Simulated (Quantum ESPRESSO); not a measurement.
# XANES of AlRh at the Rh L₃ edge

AlRh (space group Pm3̄m, No. 221); a = 2.977 Å. The nearest neighbours of the Rh atom in question are eight Al at 2.58 Å and six Rh at 2.98 Å. The Rh L₃ edge was computed with PBEsol in Quantum ESPRESSO's XSpectra, from dipole transitions into the empty bands. One of the 16 atoms of the repeated cell carries a core hole, and the excited electron sits in the lowest empty state. The lines are broadened by a Lorentzian of 1.06 eV half width that widens to 1.75 eV at 25 eV.

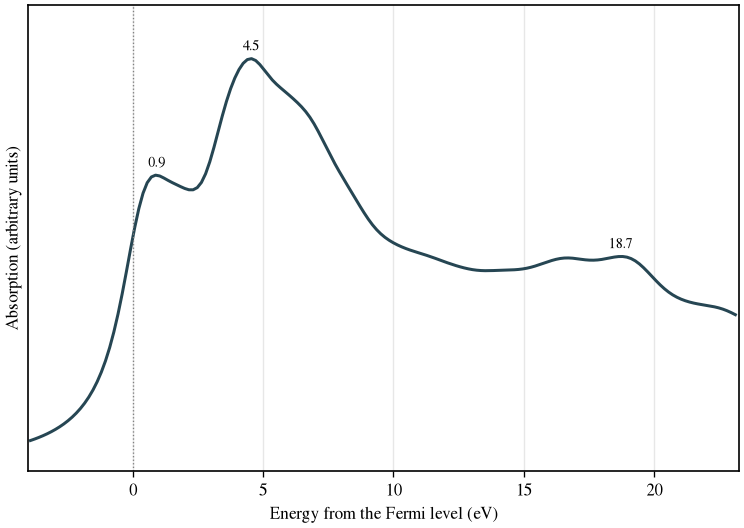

The curve peaks 4.5 eV above the Fermi level; further maxima stand at 0.9 eV and 18.7 eV (72 % and 52 % of its height). Half of the greatest height is reached at −0.2 eV. The L₂ edge, which follows at higher energy, isn't included. The cell is small for a core hole: its images are 6.0 Å away. Whether AlRh takes this structure at room conditions isn't tested here.

Measured cost of the runs behind these results (PBEsol, AlRh, cutoff 55 Ry), all on 4 MPI ranks of Arm Neoverse V1, shared host:

| program | run | atoms | k-mesh | core hole | wall time |
| --- | --- | --- | --- | --- | --- |
| Quantum ESPRESSO's pw.x | SCF | 2 | 9×9×9 | – | 5.3 s |
| Quantum ESPRESSO's pw.x | SCF | 16 | 4×4×4 | XCH | 2 min |
| Quantum ESPRESSO's xspectra.x | absorption spectrum | 16 | 4×4×4 | XCH | 6.3 min |

Each time is that of one step. Some steps read the files of earlier runs, which need not all be listed here.

[This study's Quantum ESPRESSO runs used version 7.5.]
